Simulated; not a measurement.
# Fermi surface of MgIr in space group Pmma

The calculation's input:

```yaml
crystal:
  lattice:
    - [4.414035, 0.0, 0.0]
    - [0.0, 3.120437, 0.0]
    - [0.0, 0.0, 4.414186]
  atoms:
    - { symbol: Mg, position: [0.75, 0.5, 0.76575] }
    - { symbol: Mg, position: [0.25, 0.5, 0.23425] }
    - { symbol: Ir, position: [0.25, 0.0, 0.732282] }
    - { symbol: Ir, position: [0.75, 0.0, 0.267718] }
basis:
  ecutwfc: 420
kpoints:
  mp_grid: { grid: [10, 12, 10] }
hamiltonian:
  xc: pbesol
scf:
  occupations: { method: gaussian, width: 0.05 }
output:
  forces: true
  eigenvalues: true
  eigenstates:
    nscf_kmesh: { grid: [16, 22, 16] }
    top_band: c6
    de_dk: true
    localisation: true
  stress: true
checkpoint:
  write: ck
  compress: false
  write_wavefunctions: false
  write_every: 100000
```

Launched as:

```sh
dft run input.yaml --threads 1 --pin off --max-ram 3072MiB --backend cpu --events-out ev --progress --plain --runs-dir out
```

The calculation used DFT PBEsol, scalar-relativistic, plane waves, PAW; levels and slopes on a dense k mesh at the converged density. No spin polarisation. k mesh for the levels: 16×22×16. The geometry was not relaxed (residual pressure −5 GPa). The cell comes from a database of computed structures, not from a measurement.

Part 1: The sheets

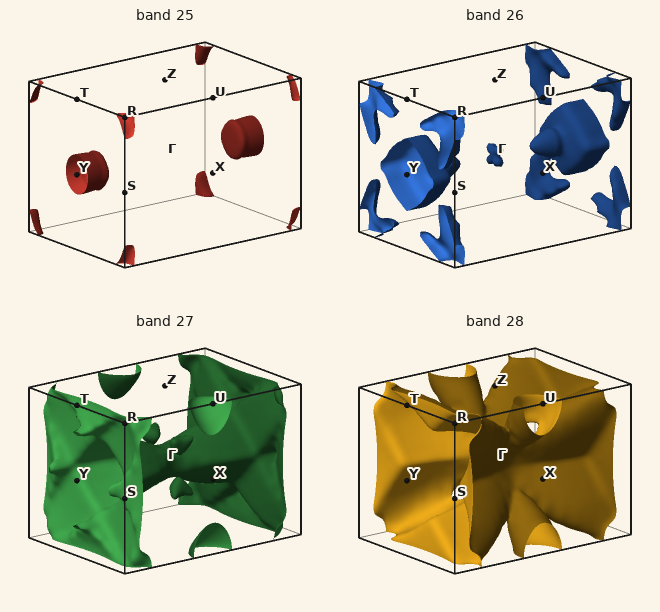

The figure shows the computed Fermi surface of this crystal. Each panel holds one band. The brighter face of a sheet looks towards empty states.

Q: Describe the Fermi surface sheet by sheet.

A: Four bands cross the Fermi level; this is a three-dimensional metal.

Band 25: one hole pocket centred at Y (1.2 % of the zone) and one hole pocket centred at R (0.23 % of the zone).
Band 26: one hole pocket centred at Y (4.6 % of the zone), one hole pocket centred at R (2.3 % of the zone) and one hole pocket centred at Γ, no more than about three mesh steps wide (0.07 % of the zone), only 10 meV deep.
Band 27: one hole pocket centred at U (1.2 % of the zone), four hole pockets away from the named points and lines, no more than about three mesh steps wide (each 0.08 % of the zone), only 50 meV deep and an open network that joins neighbouring zones in all directions (the band is filled at X and Z and empty at Γ, U, Y, S, T and R).
Band 28: an open sheet between a empty part that runs through the repeated zones in all directions and a filled one that does so in two.
A pocket cut by a face of the zone is counted once with the part on the opposite face.

Q: What does the calculation give for N(E_F) and the Drude plasma frequency?

A: The density of states at the Fermi level is 3.7 states/eV per primitive cell. The intraband plasma frequencies along the cartesian axes x, y and z of the cell as given are 6.3, 7.2 and 6.3 eV.

Part 2: Speeds

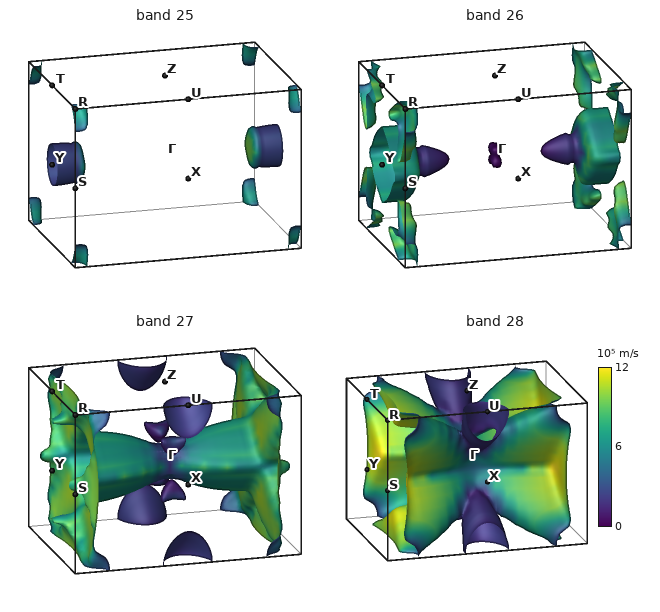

Fermi surface of this crystal, coloured by the Fermi speed.

Q: Give the range and mean of the Fermi speed for each band.

A: Band 25: 2.2 to 11 × 10⁵ m/s over most of the sheet, 4.1 × 10⁵ m/s on average over states. Band 26: 0.91 to 9.4 × 10⁵ m/s over most of the sheet, 4.5 × 10⁵ m/s on average over states. Band 27: 1.3 to 10 × 10⁵ m/s over most of the sheet, 5.0 × 10⁵ m/s on average over states. Band 28: 1.8 to 11 × 10⁵ m/s over most of the sheet, 4.9 × 10⁵ m/s on average over states.

Part 3: Weight on the atoms

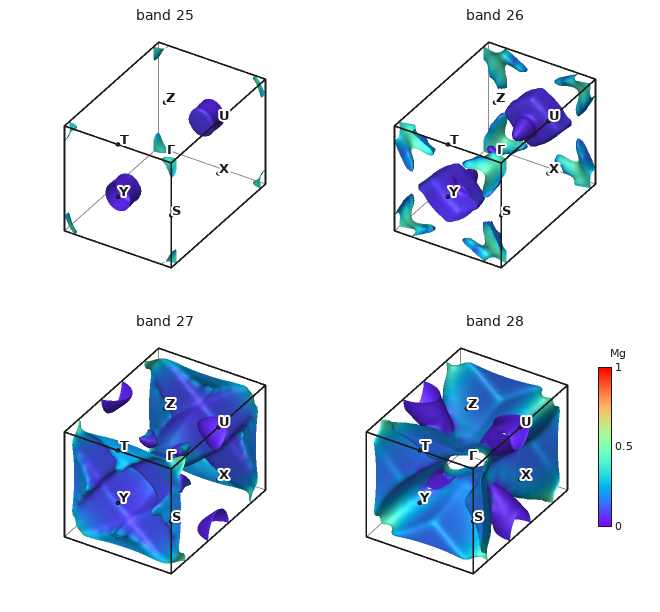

Fermi surface of this crystal, coloured by the weight of the states on Mg (Voronoi cells).

Q: How much Mg character do the sheets have, and what else?

A: Band 25: Ir (90 %) and Mg (10 %). Band 26: Ir (86 %) and Mg (14 %). Band 27: Ir (88 %) and Mg (12 %). Band 28: Ir (86 %) and Mg (14 %).

Spin-orbit coupling is left out; with Ir it can split, shift or remove sheets. Necks and pockets thinner than about two mesh steps aren't resolved, so separate pockets may in truth be joined.

Time for the whole run: 120 s on 1 thread of Arm Neoverse V1 (shared host), peak memory 1 GiB.
